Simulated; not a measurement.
# In2Au (Fm-3m): from the first guess to the electronic structure

Task: find the zero-pressure cell of In2Au (Fm-3m) and describe its electrons.

Method: DFT r²SCAN, scalar-relativistic, plane waves, PAW (the target; the first runs use scalar-relativistic PBE).

2 further runs of the same task are left out: 2 that didn't finish. Runs told in other sessions of the task aren't counted.

## Step 1: The system as given

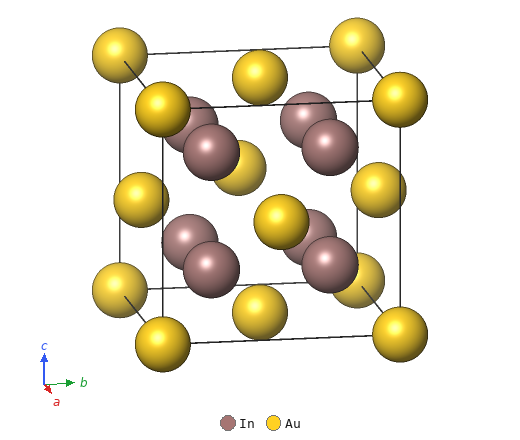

The starting structure, seen slightly off an axis (indium brown, gold amber). Atoms on the faces are drawn again on the opposite ones. The cell drawn here is the conventional one.

As a file:

```
CELL_PARAMETERS angstrom
0.00000 3.26180 3.26180
3.26180 0.00000 3.26180
3.26180 3.26180 0.00000
ATOMIC_POSITIONS crystal
In 0.25000 0.25000 0.25000
In 0.75000 0.75000 0.75000
Au 0.00000 0.00000 0.00000
```

## Step 2: The first run (PBE, 6×6×6 mesh)

File input.yaml:

```yaml
crystal:
  lattice:
    - [0.0, 3.2618007438, 3.2618007438]
    - [3.2618007438, 0.0, 3.2618007438]
    - [3.2618007438, 3.2618007438, 0.0]
  atoms:
    - { symbol: In, position: [0.25, 0.25, 0.25] }
    - { symbol: In, position: [0.75, 0.75, 0.75] }
    - { symbol: Au, position: [0.0, 0.0, 0.0] }
basis:
  ecutwfc: 420
  ecutrho_ratio: 4
kpoints:
  mp_grid: { grid: [6, 6, 6] }
hamiltonian:
  xc: pbe
scf:
  occupations: { method: gaussian, width: 0.05 }
output:
  forces: true
  stress: true
  eigenvalues: true
```

Launch:

```bash
> dft run input.yaml --threads 4 --pin off --max-ram 7168MiB --backend cpu --events-out ev --progress --plain --runs-dir out
```

Output, cut to the lines that bear on the results:

```text
Warning: RAYON_NUM_THREADS=4 ignored (pool sized by the plan → 4); use --threads N
[...]
Pseudopotentials: kind: paw
Pseudopotential: In, paw, valence charge 13, recommended cutoff 420 eV (normal), In.paw
Pseudopotential: Au, paw, valence charge 19, recommended cutoff 420 eV (normal), Au.paw
Functional definition: PBE
[...]
Crystal: 3 atoms, lattice volume = 69.407 Å³
Basis set: ecut = 420 eV, 1363 PW (Γ), exchange–correlation on 64×64×64 points (8 copies of the dense FFT grid, shifted against one another)
Bands: 27, of which v1, the nominal top of the filled ones, is band 23 counted from 1 (22 counted from 0)
Symmetry: 48 space group operations
Space group: Fm-3m (ITA 225), of the structure as read, at distance tolerance 4.1e-5 Å
k-points: 16 of 216
[...]
SCF iter   1: F=—  HF=-24345.683281 eV  |F-HF|=—  |Δ(HF+E_count)|=         —  Δρ=1.37e-3  dr2=1.06e-3  ethr=1.77e-3  ⟨swp⟩=6.1  Hψ=1791  notcnv=0
[...]
SCF iter   6: F=-24345.684248 eV  HF=-24345.684248 eV  |F-HF|=5.13e-10  |Δ(HF+E_count)|=   8.57e-9  Δρ=1.69e-6  dr2=1.90e-9  ethr=2.22e-10  ⟨swp⟩=5.8  Hψ=1810  notcnv=0
[...]
SCF converged after 6 iterations
Free energy (F): -24345.684248 eV
[...]
E sigma→0 (E₀):  -24345.682703 eV
Entropy (-TS):   -0.003091 eV (-1.030 meV/atom)
Fermi energy:    12.799108 eV
[...]
--- Forces (eV/Å), atoms counted from 1 ---
  atom   1  In     0.00000000    -0.00000000    -0.00000000
  atom   2  In     0.00000000    -0.00000000    -0.00000000
  atom   3  Au    -0.00000000    -0.00000000     0.00000000
[...]
--- Stress (GPa, compression-positive) ---
        5.213383      -0.000000      -0.000000
       -0.000000       5.213383      -0.000000
        0.000000       0.000000       5.213383
  P = ⅓ Tr σ = 5.2134 GPa (52.134 kbar)
--- Band table (eV; the first three rows and the last of 16) ---
  k-point 0: bands = ["-93.5790", "-44.9988", "-44.9988", "-44.9988", "-2.0837", "-2.0837", "-1.9342", "-1.9342", "-1.9342", "-1.6643", "-1.6643", "-1.6643", "-1.4689", "-1.4689", "2.8832", "7.2217", "7.2217", "7.2217", "8.0664", "8.0664", "13.1047", "15.9039", "15.9039", "15.9039", [...]
[...]
```

Wall time 0.63 s (4 threads of Arm Neoverse V2, shared host); peak memory 0.36 GiB.

This gives: volume 23.136 Å³/atom, pressure 5.21 GPa, metallic.

## Step 3: Volume 23.940 Å³/atom (PBE, 6×6×6 mesh)

input.yaml: that of step 2 with these lines changed.

```diff
@@ -2,5 +2,5 @@
   lattice:
-    - [0.0, 3.2618007438, 3.2618007438]
-    - [3.2618007438, 0.0, 3.2618007438]
-    - [3.2618007438, 3.2618007438, 0.0]
+    - [0.0, 3.2991601335, 3.2991601335]
+    - [3.2991601335, 0.0, 3.2991601335]
+    - [3.2991601335, 3.2991601335, 0.0]
   atoms:
```

Launch:

```bash
> dft run input.yaml --threads 4 --pin off --max-ram 7168MiB --backend cpu --events-out ev --progress --plain --runs-dir out
```

Output, cut to the lines that bear on the results:

```text
Warning: RAYON_NUM_THREADS=4 ignored (pool sized by the plan → 4); use --threads N
[...]
[... 4 set-up lines as earlier in the session ...]
[...]
Crystal: 3 atoms, lattice volume = 71.819 Å³
Basis set: ecut = 420 eV, 1411 PW (Γ), exchange–correlation on 64×64×64 points (8 copies of the dense FFT grid, shifted against one another)
Bands: 27, of which v1, the nominal top of the filled ones, is band 23 counted from 1 (22 counted from 0)
[... 1 set-up line as earlier in the session ...]
Space group: Fm-3m (ITA 225), of the structure as read, at distance tolerance 4.2e-5 Å
k-points: 16 of 216
[...]
SCF iter   1: F=—  HF=-24345.745954 eV  |F-HF|=—  |Δ(HF+E_count)|=         —  Δρ=1.77e-3  dr2=1.81e-3  ethr=1.77e-3  ⟨swp⟩=6.2  Hψ=1792  notcnv=0
[...]
SCF iter   6: F=-24345.746704 eV  HF=-24345.746704 eV  |F-HF|=1.14e-8  |Δ(HF+E_count)|=   2.09e-7  Δρ=4.43e-6  dr2=1.49e-8  ethr=2.22e-10  ⟨swp⟩=4.4  Hψ=1869  notcnv=0
[...]
SCF converged after 6 iterations
Free energy (F): -24345.746704 eV
[...]
E sigma→0 (E₀):  -24345.745320 eV
Entropy (-TS):   -0.002768 eV (-0.923 meV/atom)
Fermi energy:    12.233981 eV
[...]
--- Forces (eV/Å), atoms counted from 1 ---
  atom   1  In     0.00000000    -0.00000000     0.00000000
  atom   2  In     0.00000000    -0.00000000     0.00000000
  atom   3  Au    -0.00000000     0.00000000     0.00000000
[...]
--- Stress (GPa, compression-positive) ---
        2.925068       0.000000      -0.000000
       -0.000000       2.925068       0.000000
        0.000000       0.000000       2.925068
  P = ⅓ Tr σ = 2.9251 GPa (29.251 kbar)
--- Band table (eV; the first three rows and the last of 16) ---
[... band rows left out ...]
[...]
```

Wall time 0.63 s (4 threads of Arm Neoverse V2, shared host); peak memory 0.36 GiB.

In short: volume 23.940 Å³/atom, pressure 2.93 GPa, a metal on this mesh.

## Step 4: Next volume: 25.245 Å³/atom (PBE, 6×6×6 mesh)

input.yaml: that of step 3 with these lines changed.

```diff
@@ -2,5 +2,5 @@
   lattice:
-    - [0.0, 3.2991601335, 3.2991601335]
-    - [3.2991601335, 0.0, 3.2991601335]
-    - [3.2991601335, 3.2991601335, 0.0]
+    - [0.0, 3.3580413878, 3.3580413878]
+    - [3.3580413878, 0.0, 3.3580413878]
+    - [3.3580413878, 3.3580413878, 0.0]
   atoms:
```

Launch:

```bash
> dft run input.yaml --threads 4 --pin off --max-ram 7168MiB --backend cpu --events-out ev --progress --plain --runs-dir out
```

Output, cut to the lines that bear on the results:

```text
Warning: RAYON_NUM_THREADS=4 ignored (pool sized by the plan → 4); use --threads N
[...]
[... 4 set-up lines as earlier in the session ...]
[...]
Crystal: 3 atoms, lattice volume = 75.734 Å³
Basis set: ecut = 420 eV, 1459 PW (Γ), exchange–correlation on 64×64×64 points (8 copies of the dense FFT grid, shifted against one another)
Bands: 27, of which v1, the nominal top of the filled ones, is band 23 counted from 1 (22 counted from 0)
[... 2 set-up lines as earlier in the session ...]
k-points: 16 of 216
[...]
SCF iter   1: F=—  HF=-24345.774137 eV  |F-HF|=—  |Δ(HF+E_count)|=         —  Δρ=1.50e-3  dr2=1.43e-3  ethr=1.77e-3  ⟨swp⟩=6.3  Hψ=1796  notcnv=0
[...]
SCF iter   6: F=-24345.774860 eV  HF=-24345.774860 eV  |F-HF|=1.59e-8  |Δ(HF+E_count)|=   1.08e-7  Δρ=5.31e-6  dr2=1.70e-8  ethr=2.22e-10  ⟨swp⟩=4.3  Hψ=1890  notcnv=0
[...]
SCF converged after 6 iterations
Free energy (F): -24345.774860 eV
[...]
E sigma→0 (E₀):  -24345.773204 eV
Entropy (-TS):   -0.003313 eV (-1.104 meV/atom)
Fermi energy:    11.422876 eV
[...]
--- Forces (eV/Å), atoms counted from 1 ---
  atom   1  In     0.00000000     0.00000000     0.00000000
  atom   2  In     0.00000000    -0.00000000    -0.00000000
  atom   3  Au    -0.00000000     0.00000000    -0.00000000
[...]
--- Stress (GPa, compression-positive) ---
       -0.464892       0.000000       0.000000
        0.000000      -0.464892       0.000000
        0.000000       0.000000      -0.464892
  P = ⅓ Tr σ = -0.4649 GPa (-4.649 kbar)
--- Band table (eV; the first three rows and the last of 16) ---
[... band rows left out ...]
[...]
```

Wall time 0.65 s (4 threads of Arm Neoverse V2, shared host); peak memory 0.36 GiB.

In short: volume 25.245 Å³/atom, pressure -0.46 GPa, no gap.

## Step 5: Stepping to 25.042 Å³/atom (PBE, 6×6×6 mesh)

input.yaml: that of step 4 with these lines changed.

```diff
@@ -2,5 +2,5 @@
   lattice:
-    - [0.0, 3.3580413878, 3.3580413878]
-    - [3.3580413878, 0.0, 3.3580413878]
-    - [3.3580413878, 3.3580413878, 0.0]
+    - [0.0, 3.3490181121, 3.3490181121]
+    - [3.3490181121, 0.0, 3.3490181121]
+    - [3.3490181121, 3.3490181121, 0.0]
   atoms:
```

Launch:

```bash
> dft run input.yaml --threads 4 --pin off --max-ram 7168MiB --backend cpu --events-out ev --progress --plain --runs-dir out
```

Output, cut to the lines that bear on the results:

```text
Warning: RAYON_NUM_THREADS=4 ignored (pool sized by the plan → 4); use --threads N
[...]
[... 4 set-up lines as earlier in the session ...]
[...]
Crystal: 3 atoms, lattice volume = 75.125 Å³
Basis set: ecut = 420 eV, 1459 PW (Γ), exchange–correlation on 64×64×64 points (8 copies of the dense FFT grid, shifted against one another)
Bands: 27, of which v1, the nominal top of the filled ones, is band 23 counted from 1 (22 counted from 0)
[... 2 set-up lines as earlier in the session ...]
k-points: 16 of 216
[...]
SCF iter   1: F=—  HF=-24345.775000 eV  |F-HF|=—  |Δ(HF+E_count)|=         —  Δρ=1.57e-3  dr2=1.53e-3  ethr=1.77e-3  ⟨swp⟩=6.2  Hψ=1786  notcnv=0
[...]
SCF iter   6: F=-24345.775741 eV  HF=-24345.775741 eV  |F-HF|=1.61e-8  |Δ(HF+E_count)|=   1.01e-7  Δρ=5.27e-6  dr2=1.65e-8  ethr=2.22e-10  ⟨swp⟩=4.4  Hψ=1901  notcnv=0
[...]
SCF converged after 6 iterations
Free energy (F): -24345.775741 eV
[...]
E sigma→0 (E₀):  -24345.774123 eV
Entropy (-TS):   -0.003237 eV (-1.079 meV/atom)
Fermi energy:    11.542650 eV
[...]
--- Forces (eV/Å), atoms counted from 1 ---
  atom   1  In     0.00000000     0.00000000     0.00000000
  atom   2  In     0.00000000     0.00000000     0.00000000
  atom   3  Au    -0.00000000     0.00000000     0.00000000
[...]
--- Stress (GPa, compression-positive) ---
        0.005215      -0.000000      -0.000000
       -0.000000       0.005215      -0.000000
       -0.000000       0.000000       0.005215
  P = ⅓ Tr σ = 0.0052 GPa (0.052 kbar)
--- Band table (eV; the first three rows and the last of 16) ---
[... band rows left out ...]
[...]
```

It took 0.65 s on 4 threads of Arm Neoverse V2, shared host; peak memory 0.36 GiB.

Result: volume 25.042 Å³/atom, pressure 0.01 GPa, metallic.

## Step 6: First run at r²SCAN

input.yaml: that of step 5 with these lines changed.

```diff
@@ -10,8 +10,8 @@
 basis:
-  ecutwfc: 420
+  ecutwfc: 500
   ecutrho_ratio: 4
 kpoints:
-  mp_grid: { grid: [6, 6, 6] }
+  mp_grid: { grid: [10, 10, 10] }
 hamiltonian:
-  xc: pbe
+  xc: r2scan
 scf:
```

Launch:

```bash
> dft run input.yaml --threads 4 --pin off --max-ram 7168MiB --backend cpu --events-out ev --progress --plain --runs-dir out
```

Output, cut to the lines that bear on the results:

```text
Warning: RAYON_NUM_THREADS=4 ignored (pool sized by the plan → 4); use --threads N
[...]
[... 1 set-up line as earlier in the session ...]
Pseudopotential: In, paw, valence charge 13, recommended cutoff 500 eV (meta_gga), In.paw
Pseudopotential: Au, paw, valence charge 19, recommended cutoff 500 eV (meta_gga), Au.paw
Functional definition: r2SCAN
[...]
Crystal: 3 atoms, lattice volume = 75.125 Å³
Basis set: ecut = 500 eV, 1917 PW (Γ), exchange–correlation on 144×144×144 points (64 copies of the dense FFT grid, shifted against one another)
Bands: 27, of which v1, the nominal top of the filled ones, is band 23 counted from 1 (22 counted from 0)
[... 2 set-up lines as earlier in the session ...]
k-points: 47 of 1000
[...]
SCF iter   1: F=—  HF=-24388.033469 eV  |F-HF|=—  |Δ(HF+E_count)|=         —  Δρ=9.12e-3  dr2=6.66e-2  dr2_τ=1.65e-2  ethr=1.77e-3  ⟨swp⟩=6.2  Hψ=5287  notcnv=0
[...]
SCF iter   7: F=-24388.033533 eV  HF=-24388.033533 eV  |F-HF|=3.23e-9  |Δ(HF+E_count)|=   2.21e-7  Δρ=3.06e-6  dr2=5.53e-9  dr2_τ=1.71e-10  ethr=2.22e-10  ⟨swp⟩=7.4  Hψ=5710  notcnv=0
[...]
SCF converged after 7 iterations
Free energy (F): -24388.033533 eV
[...]
E sigma→0 (E₀):  -24388.032795 eV
Entropy (-TS):   -0.001475 eV (-0.492 meV/atom)
Fermi energy:    11.411643 eV
[...]
--- Forces (eV/Å), atoms counted from 1 ---
  atom   1  In     0.00000000     0.00000000    -0.00000000
  atom   2  In    -0.00000000     0.00000000    -0.00000000
  atom   3  Au    -0.00000000     0.00000000     0.00000000
[...]
--- Stress (GPa, compression-positive) ---
       -3.311062       0.000000       0.000000
       -0.000000      -3.311062       0.000000
       -0.000000       0.000000      -3.311062
  P = ⅓ Tr σ = -3.3111 GPa (-33.111 kbar)
--- Band table (eV; the first three rows and the last of 47) ---
[... band rows left out ...]
[...]
```

It took 3.5 s on 4 threads of Arm Neoverse V2, shared host; peak memory 0.63 GiB.

Read off: volume 25.042 Å³/atom, pressure -3.31 GPa, metallic.

## Step 7: Volume 24.489 Å³/atom

input.yaml: that of step 6 with these lines changed.

```diff
@@ -2,5 +2,5 @@
   lattice:
-    - [0.0, 3.3490181121, 3.3490181121]
-    - [3.3490181121, 0.0, 3.3490181121]
-    - [3.3490181121, 3.3490181121, 0.0]
+    - [0.0, 3.3241927526, 3.3241927526]
+    - [3.3241927526, 0.0, 3.3241927526]
+    - [3.3241927526, 3.3241927526, 0.0]
   atoms:
```

Launch:

```bash
> dft run input.yaml --threads 4 --pin off --max-ram 7168MiB --backend cpu --events-out ev --progress --plain --runs-dir out
```

Output, cut to the lines that bear on the results:

```text
Warning: RAYON_NUM_THREADS=4 ignored (pool sized by the plan → 4); use --threads N
[...]
[... 4 set-up lines as earlier in the session ...]
[...]
Crystal: 3 atoms, lattice volume = 73.466 Å³
Basis set: ecut = 500 eV, 1837 PW (Γ), exchange–correlation on 144×144×144 points (64 copies of the dense FFT grid, shifted against one another)
Bands: 27, of which v1, the nominal top of the filled ones, is band 23 counted from 1 (22 counted from 0)
[... 2 set-up lines as earlier in the session ...]
k-points: 47 of 1000
[...]
SCF iter   1: F=—  HF=-24388.061157 eV  |F-HF|=—  |Δ(HF+E_count)|=         —  Δρ=9.21e-3  dr2=6.42e-2  dr2_τ=1.76e-2  ethr=1.77e-3  ⟨swp⟩=6.2  Hψ=5300  notcnv=0
[...]
SCF iter   7: F=-24388.062670 eV  HF=-24388.062670 eV  |F-HF|=9.07e-9  |Δ(HF+E_count)|=   4.12e-7  Δρ=4.98e-6  dr2=1.75e-8  dr2_τ=4.03e-10  ethr=2.22e-10  ⟨swp⟩=7.8  Hψ=6055  notcnv=0
[...]
SCF converged after 7 iterations
Free energy (F): -24388.062670 eV
[...]
E sigma→0 (E₀):  -24388.061430 eV
Entropy (-TS):   -0.002479 eV (-0.826 meV/atom)
Fermi energy:    11.776553 eV
[...]
--- Forces (eV/Å), atoms counted from 1 ---
  atom   1  In    -0.00000000    -0.00000000    -0.00000000
  atom   2  In    -0.00000000     0.00000000     0.00000000
  atom   3  Au    -0.00000000     0.00000000     0.00000000
[...]
--- Stress (GPa, compression-positive) ---
       -2.297879      -0.000000      -0.000000
       -0.000000      -2.297879       0.000000
       -0.000000       0.000000      -2.297879
  P = ⅓ Tr σ = -2.2979 GPa (-22.979 kbar)
--- Band table (eV; the first three rows and the last of 47) ---
[... band rows left out ...]
[...]
```

Wall time 3.5 s (4 threads of Arm Neoverse V2, shared host); peak memory 0.63 GiB.

In short: volume 24.489 Å³/atom, pressure -2.30 GPa, metallic.

## Step 8: Stepping to 23.444 Å³/atom

input.yaml: that of step 7 with these lines changed.

```diff
@@ -2,5 +2,5 @@
   lattice:
-    - [0.0, 3.3241927526, 3.3241927526]
-    - [3.3241927526, 0.0, 3.3241927526]
-    - [3.3241927526, 3.3241927526, 0.0]
+    - [0.0, 3.2762367145, 3.2762367145]
+    - [3.2762367145, 0.0, 3.2762367145]
+    - [3.2762367145, 3.2762367145, 0.0]
   atoms:
```

Launch:

```bash
> dft run input.yaml --threads 4 --pin off --max-ram 7168MiB --backend cpu --events-out ev --progress --plain --runs-dir out
```

Output, cut to the lines that bear on the results:

```text
Warning: RAYON_NUM_THREADS=4 ignored (pool sized by the plan → 4); use --threads N
[...]
[... 4 set-up lines as earlier in the session ...]
[...]
Crystal: 3 atoms, lattice volume = 70.332 Å³
Basis set: ecut = 500 eV, 1807 PW (Γ), exchange–correlation on 144×144×144 points (64 copies of the dense FFT grid, shifted against one another)
Bands: 27, of which v1, the nominal top of the filled ones, is band 23 counted from 1 (22 counted from 0)
[... 2 set-up lines as earlier in the session ...]
k-points: 47 of 1000
[...]
SCF iter   1: F=—  HF=-24388.077972 eV  |F-HF|=—  |Δ(HF+E_count)|=         —  Δρ=9.28e-3  dr2=5.74e-2  dr2_τ=1.98e-2  ethr=1.77e-3  ⟨swp⟩=6.2  Hψ=5293  notcnv=0
[...]
SCF iter   7: F=-24388.083025 eV  HF=-24388.083025 eV  |F-HF|=9.47e-9  |Δ(HF+E_count)|=   1.54e-7  Δρ=3.06e-6  dr2=4.30e-9  dr2_τ=1.52e-10  ethr=2.22e-10  ⟨swp⟩=7.0  Hψ=5608  notcnv=0
[...]
SCF converged after 7 iterations
Free energy (F): -24388.083025 eV
[...]
E sigma→0 (E₀):  -24388.081859 eV
Entropy (-TS):   -0.002332 eV (-0.777 meV/atom)
Fermi energy:    12.499951 eV
[...]
--- Forces (eV/Å), atoms counted from 1 ---
  atom   1  In    -0.00000000     0.00000000     0.00000000
  atom   2  In    -0.00000000     0.00000000     0.00000000
  atom   3  Au    -0.00000000    -0.00000000     0.00000000
[...]
--- Stress (GPa, compression-positive) ---
        0.377441       0.000000       0.000000
        0.000000       0.377441      -0.000000
        0.000000       0.000000       0.377441
  P = ⅓ Tr σ = 0.3774 GPa (3.774 kbar)
--- Band table (eV; the first three rows and the last of 47) ---
[... band rows left out ...]
[...]
```

Wall time 3.5 s (4 threads of Arm Neoverse V2, shared host); peak memory 0.63 GiB.

Result: volume 23.444 Å³/atom, pressure 0.38 GPa, no gap.

## Step 9: Next volume: 23.577 Å³/atom

input.yaml: that of step 8 with these lines changed.

```diff
@@ -2,5 +2,5 @@
   lattice:
-    - [0.0, 3.2762367145, 3.2762367145]
-    - [3.2762367145, 0.0, 3.2762367145]
-    - [3.2762367145, 3.2762367145, 0.0]
+    - [0.0, 3.2824194339, 3.2824194339]
+    - [3.2824194339, 0.0, 3.2824194339]
+    - [3.2824194339, 3.2824194339, 0.0]
   atoms:
```

Launch:

```bash
> dft run input.yaml --threads 4 --pin off --max-ram 7168MiB --backend cpu --events-out ev --progress --plain --runs-dir out
```

Output, cut to the lines that bear on the results:

```text
Warning: RAYON_NUM_THREADS=4 ignored (pool sized by the plan → 4); use --threads N
[...]
[... 4 set-up lines as earlier in the session ...]
[...]
Crystal: 3 atoms, lattice volume = 70.731 Å³
Basis set: ecut = 500 eV, 1807 PW (Γ), exchange–correlation on 144×144×144 points (64 copies of the dense FFT grid, shifted against one another)
Bands: 27, of which v1, the nominal top of the filled ones, is band 23 counted from 1 (22 counted from 0)
[... 2 set-up lines as earlier in the session ...]
k-points: 47 of 1000
[...]
SCF iter   1: F=—  HF=-24388.078920 eV  |F-HF|=—  |Δ(HF+E_count)|=         —  Δρ=9.28e-3  dr2=5.85e-2  dr2_τ=1.95e-2  ethr=1.77e-3  ⟨swp⟩=6.2  Hψ=5283  notcnv=0
[...]
SCF iter   7: F=-24388.083453 eV  HF=-24388.083453 eV  |F-HF|=1.07e-8  |Δ(HF+E_count)|=   1.69e-7  Δρ=3.20e-6  dr2=5.28e-9  dr2_τ=1.72e-10  ethr=2.22e-10  ⟨swp⟩=7.1  Hψ=5676  notcnv=0
[...]
SCF converged after 7 iterations
Free energy (F): -24388.083453 eV
[...]
E sigma→0 (E₀):  -24388.082174 eV
Entropy (-TS):   -0.002559 eV (-0.853 meV/atom)
Fermi energy:    12.404946 eV
[...]
--- Forces (eV/Å), atoms counted from 1 ---
  atom   1  In     0.00000000    -0.00000000     0.00000000
  atom   2  In    -0.00000000    -0.00000000     0.00000000
  atom   3  Au    -0.00000000     0.00000000    -0.00000000
[...]
--- Stress (GPa, compression-positive) ---
       -0.025907      -0.000000       0.000000
        0.000000      -0.025907      -0.000000
        0.000000      -0.000000      -0.025907
  P = ⅓ Tr σ = -0.0259 GPa (-0.259 kbar)
--- Band table (eV; the first three rows and the last of 47) ---
[... band rows left out ...]
[...]
```

Run time: 3.4 s. Hardware: 4 threads of Arm Neoverse V2, shared host; peak memory 0.63 GiB.

Read off: volume 23.577 Å³/atom, pressure -0.03 GPa, no gap.

## Step 10: The way to zero pressure

```csv
step,level,mesh,relaxed,volume (Å³/atom),pressure (GPa)
2,PBE,6×6×6,nothing,23.136,5.21
3,PBE,6×6×6,nothing,23.940,2.93
4,PBE,6×6×6,nothing,25.245,-0.46
5,PBE,6×6×6,nothing,25.042,0.01
6,r²SCAN,10×10×10,nothing,25.042,-3.31
7,r²SCAN,10×10×10,nothing,24.489,-2.30
8,r²SCAN,10×10×10,nothing,23.444,0.38
9,r²SCAN,10×10×10,nothing,23.577,-0.03
```

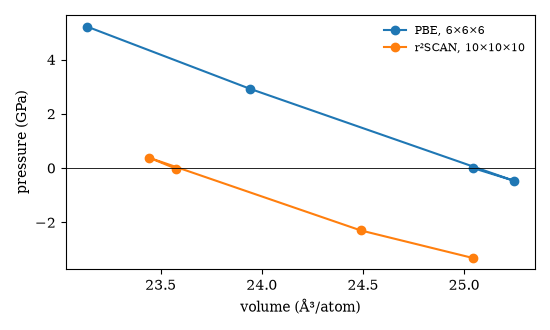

Pressure against volume, run by run.

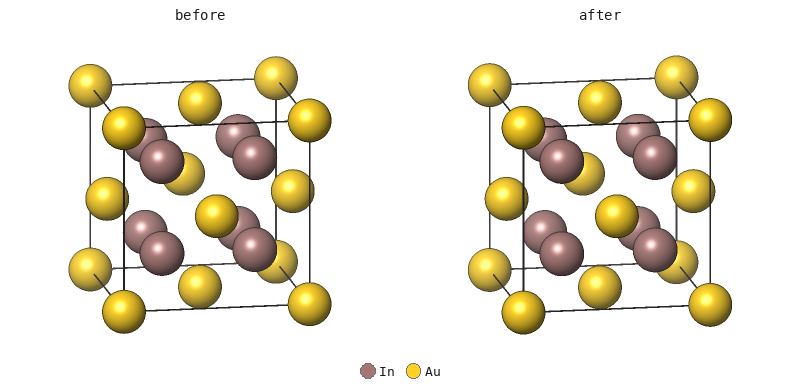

The structure before (left) and after (right), at one scale. Drawn in the start's conventional cell.

How the cell compares, before and after:

| cell as typed | before | after | change |
| --- | --- | --- | --- |
| a (Å) | 4.613 | 4.642 | +0.6 % |
| b (Å) | 4.613 | 4.642 | +0.6 % |
| c (Å) | 4.613 | 4.642 | +0.6 % |
| volume (Å³/atom) | 23.136 | 23.577 | +1.9 % |
| shortest distance (Å) | 2.825 | 2.843 | +0.6 % |
| space group | Fm-3m | Fm-3m | same |

[end of part 1 of 2]
